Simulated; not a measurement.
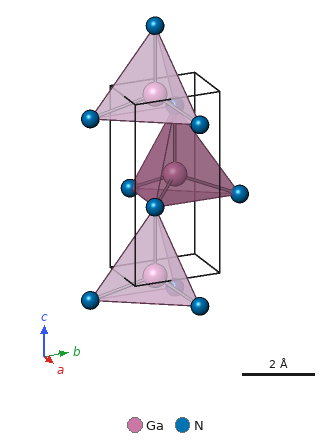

Figure 1. The input geometry (polyhedral view of the cell of the calculation, seen slightly off an axis; polyhedra are completed across the faces of the cell). An atom can appear more than once, as a periodic image.

Geometry relaxation of GaN (part 1 of 2)

The run: geometry relaxation of GaN (P6₃mc, 4 atoms in the cell). Method and program: DFT PBEsol, scalar-relativistic, plane waves, PAW, no spin polarisation.

The structure derives from an entry of the Crystallography Open Database. It belongs to a series of runs on one base structure; here: film's bulk on the substrate's plane, third vector and atoms relaxed.

## Input file
```yaml
crystal:
  lattice:
    - [3.2062346808, 0.0, 0.0]
    - [-1.6031173404, 2.7766806841, 0.0]
    - [0.0, 0.0, 5.1395491806]
  atoms:
    - { symbol: Ga, position: [0.6666666667, 0.3333333333, -0.0008058929] }
    - { symbol: Ga, position: [0.3333333333, 0.6666666667, 0.4991941071] }
    - { symbol: "N", position: [0.6666666667, 0.3333333333, 0.3758058929] }
    - { symbol: "N", position: [0.3333333333, 0.6666666667, 0.8758058929] }
basis:
  ecutwfc: 420
kpoints:
  mp_grid: { grid: [12, 12, 7] }
hamiltonian:
  xc: pbesol
scf:
  occupations: { method: gaussian, width: 0.1 }
output:
  forces: true
  stress: true
  eigenvalues: true
  write_density: true
  write_potential: true
  elf: true
  volumetric_format: npy
relax:
  adjacent_minimum: "off"
  f_tol: 0.01
  max_steps: 50
  cell: { fix: [a, b, gamma], stress_tol: 0.1 }
```

Hardware: 4 threads of Intel Xeon @ 3.00GHz (Skylake/Cascade Lake), 32 GiB of memory available, shared host.

Command:
```bash
dft run input.yaml --threads 4 --pin off --max-ram 10240MiB --backend cpu --events-out ev --progress --plain --runs-dir out
```

## What the program printed
```
Engine: dft, x86_64-unknown-linux-gnu
Pseudopotentials: kind: paw
Pseudopotential: Ga, paw, valence charge 13, recommended cutoff 420 eV (normal), Ga.paw
Pseudopotential: N, paw, valence charge 5, recommended cutoff 420 eV (normal), N.paw
Functional definition: PBEsol
  exchange = pbesol_x
  correlation = pbesol_c
Crystal: 4 atoms, lattice volume = 45.756 Å³
Basis set: ecut = 420 eV, 905 PW (Γ), exchange–correlation on 48×48×72 points (8 copies of the dense FFT grid, shifted against one another)
Bands: 22, of which v1, the nominal top of the filled ones, is band 18 counted from 1 (17 counted from 0)
Symmetry: 12 space group operations
Space group: P63mc (ITA 186), of the structure as read, at distance tolerance 3.6e-5 Å
k-points: 76 of 1008 (time reversal used)
Non-local potential: Ga, projectors of the file, l = 0: 2, l = 1: 2, l = 2: 3, l = 3: 1
Non-local potential: N, projectors of the file, l = 0: 2, l = 1: 2, l = 2: 1
PAW form: soft (Blöchl's): semilocal exchange-correlation on the pseudo side does not see the compensation charge
PAW frozen core: Ga, regenerated for the run's functional, and the local potential with it (the file was generated under x = pbe(κ = 0.804, μ = 0.2195149727645171), c = pbe(β = 0.06672455060314922))
PAW frozen core: N, regenerated for the run's functional, and the local potential with it (the file was generated under x = pbe(κ = 0.804, μ = 0.2195149727645171), c = pbe(β = 0.06672455060314922))
PAW one-centre angular grid: Ga, 590 points (default); XC on 64 Gauss nodes
PAW one-centre angular grid: N, 110 points (default); XC on 64 Gauss nodes
Initial density: superposition of atomic densities (neutral atoms: chi_scale 0, normalization atom), corrected by the library's trained network
Initial wavefunctions: pseudopotential atomic-orbital guess
Functional: x = pbesol(κ = 0.804, μ = 0.12345679012345678), c = pbesol(β = 0.046)
SCF iter   1: F=—  HF=-8245.703957 eV  |F-HF|=—  |Δ(HF+E_count)|=         —  Δρ=1.27e-2  dr2=7.12e-2  ethr=1.77e-3  ⟨swp⟩=4.6  Hψ=6500  notcnv=0
preconditioner: auto → Resta (q_TF=auto, 2.621 Å⁻¹)  ε∞=5.0  [insulator: Δε(μ)=1.773 eV  Ē_g=16.453 eV  σ=0.100 eV  W_gap=1.00  n_scr=22 (ndim 8)  ℏωp=32.9 eV  f_vac=0.010  D(μ)=0.00/eV (n_scr^D=0)  ε∞_Penn≈5.0]
SCF iter   2: F=—  HF=-8245.683870 eV  |F-HF|=—  |Δ(HF+E_count)|=   2.01e-2  Δρ=1.88e-3  dr2=1.62e-3  ethr=1.98e-4  ⟨swp⟩=2.1  Hψ=2923  notcnv=0
SCF iter   3: F=—  HF=-8245.683682 eV  |F-HF|=—  |Δ(HF+E_count)|=   1.89e-4  Δρ=8.88e-4  dr2=2.68e-4  ethr=4.50e-6  ⟨swp⟩=2.2  Hψ=2301  notcnv=0
SCF iter   4: F=—  HF=-8245.683703 eV  |F-HF|=—  |Δ(HF+E_count)|=   2.09e-5  Δρ=1.58e-4  dr2=1.28e-5  ethr=7.46e-7  ⟨swp⟩=2.0  Hψ=3040  notcnv=0
SCF iter   5: F=—  HF=-8245.683676 eV  |F-HF|=—  |Δ(HF+E_count)|=   2.60e-5  Δρ=1.07e-4  dr2=3.33e-6  ethr=3.56e-8  ⟨swp⟩=2.0  Hψ=3029  notcnv=0
SCF iter   6: F=—  HF=-8245.683679 eV  |F-HF|=—  |Δ(HF+E_count)|=   2.05e-6  Δρ=1.99e-5  dr2=1.33e-7  ethr=9.24e-9  ⟨swp⟩=2.8  Hψ=3050  notcnv=0
SCF iter   7: F=-8245.683679 eV  HF=-8245.683679 eV  |F-HF|=5.40e-9  |Δ(HF+E_count)|=   8.65e-8  Δρ=3.10e-6  dr2=4.43e-9  ethr=2.78e-10  ⟨swp⟩=7.0  Hψ=9341  notcnv=0
SCF 1 converged in 7 iterations: F = -8245.683679 eV  dr2 = 4.43e-9
  greatest PAW one-centre occupation: 0.995 electrons in one spin orbital (limit 2), on the Ga atom at site 0 (counted from 0), in its partial waves of l = 2
relax step   1: F+E_penalty+E_count = -8245.68367864 eV  Δ(F+E_penalty+E_count) = +0.000e0 eV  max|allowed force component| = 1.724e-1 eV/Å  Δτ_max = 0.0000 Å  P = -1.037 GPa  Ω = 45.756 Å³  fix = [a, b, gamma]  reactions: a -3.096, b -3.096 GPa  (7 SCF iters, dr2 threshold 1.00e-7 eV, accepted)
Crystal: 4 atoms, lattice volume = 45.928 Å³
Initial density: handed on by an earlier stage of this run
Initial wavefunctions: those handed on with the density
iter 1 solved again at ethr=8.64e-7 eV; its pass at ethr=3.10e-3 eV (dr2=3.11e-4 eV) is discarded
SCF iter   1: F=—  HF=-8245.685691 eV  |F-HF|=—  |Δ(HF+E_count)|=         —  Δρ=8.39e-4  dr2=3.31e-4  ethr=8.64e-7  ⟨swp⟩=2.1  Hψ=8428  notcnv=0
preconditioner: auto → Resta (q_TF=auto, 2.620 Å⁻¹)  ε∞=5.0  [insulator: Δε(μ)=1.834 eV  Ē_g=16.450 eV  σ=0.100 eV  W_gap=1.00  n_scr=22 (ndim 8)  ℏωp=32.9 eV  f_vac=0.008  D(μ)=0.00/eV (n_scr^D=0)  ε∞_Penn≈5.0]
SCF iter   2: F=—  HF=-8245.685586 eV  |F-HF|=—  |Δ(HF+E_count)|=   1.05e-4  Δρ=2.51e-4  dr2=2.29e-5  ethr=8.64e-7  ⟨swp⟩=2.0  Hψ=2117  notcnv=0
SCF iter   3: F=—  HF=-8245.685582 eV  |F-HF|=—  |Δ(HF+E_count)|=   4.01e-6  Δρ=1.23e-4  dr2=5.82e-6  ethr=6.36e-8  ⟨swp⟩=1.5  Hψ=1965  notcnv=0
SCF iter   4: F=—  HF=-8245.685581 eV  |F-HF|=—  |Δ(HF+E_count)|=   4.67e-7  Δρ=2.75e-5  dr2=3.25e-7  ethr=1.11e-9  ⟨swp⟩=6.2  Hψ=11173  notcnv=0
SCF iter   5: F=-8245.685581 eV  HF=-8245.685581 eV  |F-HF|=2.02e-8  |Δ(HF+E_count)|=   1.51e-7  Δρ=1.37e-5  dr2=7.20e-8  ethr=9.03e-10  ⟨swp⟩=8.5  Hψ=13266  notcnv=0
SCF 2 converged in 5 iterations: F = -8245.685581 eV  dr2 = 7.20e-8
  Residual-converged pass: ⟨swp⟩=1.0  Hψ=1976  notcnv=0  max |occ|·‖R‖ = 6.9e-9 eV (tolerance 1.0e-8 eV)  dr2=7.20e-8  dr2_onsite=1.78e-8  max |Δocc| = 1.2e-48
relax step   2: F+E_penalty+E_count = -8245.68558132 eV  Δ(F+E_penalty+E_count) = -1.903e-3 eV  max|allowed force component| = 1.235e-1 eV/Å  Δτ_max = 0.0002 Å  P = -1.769 GPa  Ω = 45.928 Å³  energy of the carried Pulay correction = -5.623e-4 eV  fix = [a, b, gamma]  reactions: a -3.307, b -3.307 GPa  (5 SCF iters, dr2 threshold 4.00e-7 eV, accepted)
Crystal: 4 atoms, lattice volume = 46.022 Å³
Basis set: ecut = 420 eV, 917 PW (Γ), exchange–correlation on 48×48×72 points (8 copies of the dense FFT grid, shifted against one another)
iter 1 solved again at ethr=3.94e-7 eV; its pass at ethr=3.10e-3 eV (dr2=1.42e-4 eV) is discarded
SCF iter   1: F=—  HF=-8245.686516 eV  |F-HF|=—  |Δ(HF+E_count)|=         —  Δρ=6.45e-4  dr2=1.55e-4  ethr=3.94e-7  ⟨swp⟩=2.1  Hψ=8355  notcnv=0
preconditioner: auto → Resta (q_TF=auto, 2.619 Å⁻¹)  ε∞=5.0  [insulator: Δε(μ)=1.816 eV  Ē_g=16.438 eV  σ=0.100 eV  W_gap=1.00  n_scr=22 (ndim 8)  ℏωp=32.8 eV  f_vac=0.008  D(μ)=0.00/eV (n_scr^D=0)  ε∞_Penn≈5.0]
SCF iter   2: F=—  HF=-8245.686460 eV  |F-HF|=—  |Δ(HF+E_count)|=   5.60e-5  Δρ=2.68e-4  dr2=2.25e-5  ethr=3.94e-7  ⟨swp⟩=2.0  Hψ=2109  notcnv=0
SCF iter   3: F=—  HF=-8245.686456 eV  |F-HF|=—  |Δ(HF+E_count)|=   4.55e-6  Δρ=8.75e-5  dr2=3.10e-6  ethr=6.24e-8  ⟨swp⟩=2.6  Hψ=3065  notcnv=0
SCF iter   4: F=-8245.686456 eV  HF=-8245.686456 eV  |F-HF|=1.04e-7  |Δ(HF+E_count)|=   1.34e-7  Δρ=2.35e-5  dr2=2.05e-7  ethr=1.11e-9  ⟨swp⟩=6.0  Hψ=11704  notcnv=0
SCF 3 converged in 4 iterations: F = -8245.686456 eV  dr2 = 2.05e-7
relax step   3: F+E_penalty+E_count = -8245.68645553 eV  Δ(F+E_penalty+E_count) = -8.742e-4 eV  max|allowed force component| = 4.506e-2 eV/Å  Δτ_max = 0.0023 Å  P = -2.173 GPa  Ω = 46.022 Å³  energy of the carried Pulay correction = -8.710e-4 eV  fix = [a, b, gamma]  reactions: a -3.273, b -3.273 GPa  (4 SCF iters, dr2 threshold 4.00e-7 eV, accepted)
Crystal: 4 atoms, lattice volume = 45.990 Å³
iter 1 solved again at ethr=1.45e-7 eV; its pass at ethr=3.10e-3 eV (dr2=5.21e-5 eV) is discarded
SCF iter   1: F=—  HF=-8245.686792 eV  |F-HF|=—  |Δ(HF+E_count)|=         —  Δρ=4.93e-4  dr2=5.25e-5  ethr=1.45e-7  ⟨swp⟩=2.8  Hψ=8158  notcnv=0
preconditioner: auto → Resta (q_TF=auto, 2.619 Å⁻¹)  ε∞=5.0  [insulator: Δε(μ)=1.817 eV  Ē_g=16.444 eV  σ=0.100 eV  W_gap=1.00  n_scr=22 (ndim 8)  ℏωp=32.9 eV  f_vac=0.008  D(μ)=0.00/eV (n_scr^D=0)  ε∞_Penn≈5.0]
SCF iter   2: F=—  HF=-8245.686763 eV  |F-HF|=—  |Δ(HF+E_count)|=   2.81e-5  Δρ=2.42e-4  dr2=1.28e-5  ethr=1.45e-7  ⟨swp⟩=2.5  Hψ=2628  notcnv=0
SCF iter   3: F=—  HF=-8245.686761 eV  |F-HF|=—  |Δ(HF+E_count)|=   2.15e-6  Δρ=5.06e-5  dr2=1.15e-6  ethr=3.56e-8  ⟨swp⟩=2.6  Hψ=3292  notcnv=0
SCF iter   4: F=—  HF=-8245.686761 eV  |F-HF|=—  |Δ(HF+E_count)|=   9.16e-8  Δρ=1.90e-5  dr2=1.45e-7  ethr=3.18e-9  ⟨swp⟩=2.0  Hψ=2885  notcnv=0
SCF iter   5: F=-8245.686761 eV  HF=-8245.686761 eV  |F-HF|=5.17e-8  |Δ(HF+E_count)|=   1.12e-8  Δρ=8.92e-6  dr2=2.13e-8  ethr=3.53e-10  ⟨swp⟩=7.9  Hψ=10811  notcnv=0
SCF 4 converged in 5 iterations: F = -8245.686761 eV  dr2 = 2.13e-8
  greatest PAW one-centre occupation: 0.995 electrons in one spin orbital (limit 2), on the Ga atom at site 1 (counted from 0), in its partial waves of l = 2
relax step   4: F+E_penalty+E_count = -8245.68676115 eV  Δ(F+E_penalty+E_count) = -3.056e-4 eV  max|allowed force component| = 8.695e-6 eV/Å  Δτ_max = 0.0023 Å  P = -2.051 GPa  Ω = 45.990 Å³  energy of the carried Pulay correction = -7.668e-4 eV  fix = [a, b, gamma]  reactions: a -3.080, b -3.080 GPa  (5 SCF iters, dr2 threshold 1.27e-7 eV, accepted)
Initial wavefunctions: pseudopotential atomic-orbital guess (no wavefunctions were taken with the density)
iter 1 solved again at ethr=2.77e-8 eV; its pass at ethr=3.10e-3 eV (dr2=9.98e-6 eV) is discarded
SCF iter   1: F=—  HF=-8245.687393 eV  |F-HF|=—  |Δ(HF+E_count)|=         —  Δρ=3.81e-4  dr2=1.48e-6  ethr=2.77e-8  ⟨swp⟩=3.1  Hψ=11559  notcnv=0
preconditioner: auto → Resta (q_TF=auto, 2.619 Å⁻¹)  ε∞=5.0  [insulator: Δε(μ)=1.818 eV  Ē_g=16.444 eV  σ=0.100 eV  W_gap=1.00  n_scr=22 (ndim 8)  ℏωp=32.9 eV  f_vac=0.008  D(μ)=0.00/eV (n_scr^D=0)  ε∞_Penn≈5.0]
SCF iter   2: F=—  HF=-8245.687551 eV  |F-HF|=—  |Δ(HF+E_count)|=   1.58e-4  Δρ=1.93e-4  dr2=4.00e-7  ethr=4.10e-9  ⟨swp⟩=2.8  Hψ=3018  notcnv=0
SCF iter   3: F=—  HF=-8245.687608 eV  |F-HF|=—  |Δ(HF+E_count)|=   5.67e-5  Δρ=2.74e-5  dr2=2.84e-8  ethr=1.11e-9  ⟨swp⟩=2.8  Hψ=3325  notcnv=0
SCF iter   4: F=—  HF=-8245.687609 eV  |F-HF|=—  |Δ(HF+E_count)|=   1.03e-6  Δρ=1.41e-6  dr2=3.94e-10  ethr=7.88e-11  ⟨swp⟩=2.0  Hψ=3024  notcnv=0
SCF iter   5: F=-8245.687609 eV  HF=-8245.687609 eV  |F-HF|=2.02e-10  |Δ(HF+E_count)|=  6.46e-10  Δρ=5.73e-7  dr2=7.52e-11  ethr=1.00e-12  ⟨swp⟩=6.0  Hψ=7702  notcnv=0
SCF 5 converged in 5 iterations: F = -8245.687609 eV  dr2 = 7.52e-11
relax step   5: F+E_penalty+E_count = -8245.68760875 eV  Δ(F+E_penalty+E_count) = -8.476e-4 eV  max|allowed force component| = 2.111e-4 eV/Å  Δτ_max = 0.0000 Å  P = -2.026 GPa  Ω = 45.990 Å³  fix = [a, b, gamma]  reactions: a -3.071, b -3.071 GPa  stress off target by 6.49e-2 GPa on what of the cell is left free  SCF on the basis re-selected at this cell (its energy is not comparable with the rows above)  (5 SCF iters)
```

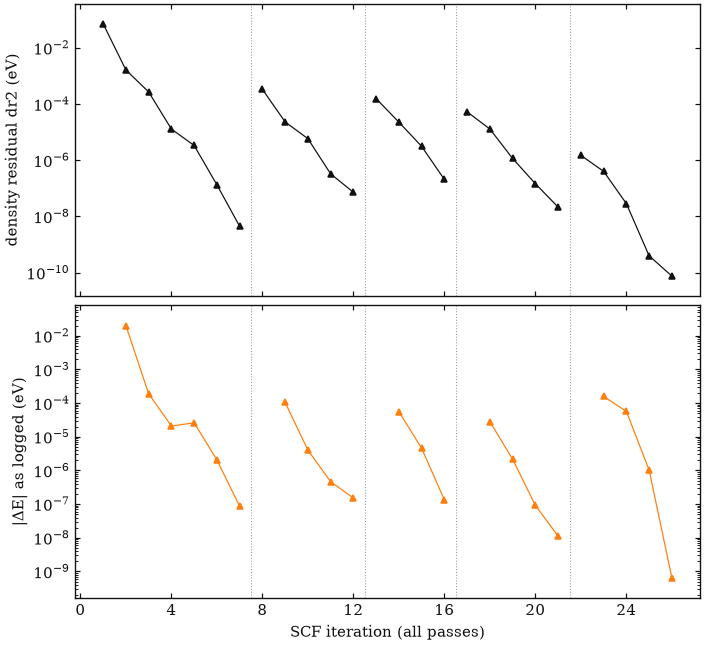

Figure 2. Convergence of the self-consistent field: density residual dr2 and size of the energy change against the SCF iteration. The dotted lines part the SCF passes of the relaxation: geometry steps, rejected trials and re-solves on a re-selected basis. The 5 passes take 4 to 7 iterations each, 26 in all.

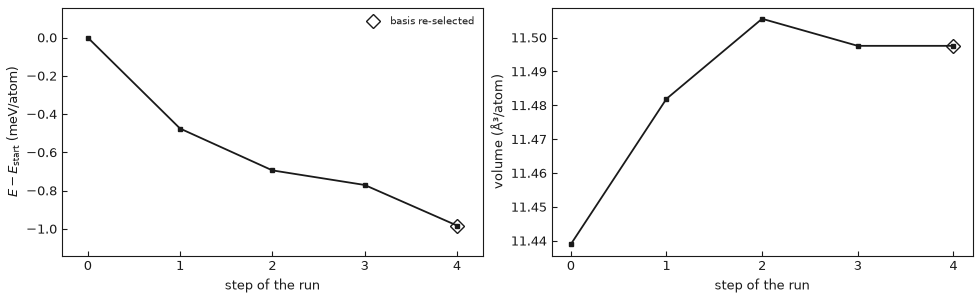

Figure 3. Progress of the relaxation, step by step (the first geometry is step 0 here and step 1 in the log).

Run time: the PBEsol cell relaxation behind this (4 atoms in its input) took 8.6 s of wall time on 4 threads of Intel Xeon Platinum 8124M (Skylake/Cascade Lake). The machine was shared, so the time is rough. The program was a development build.
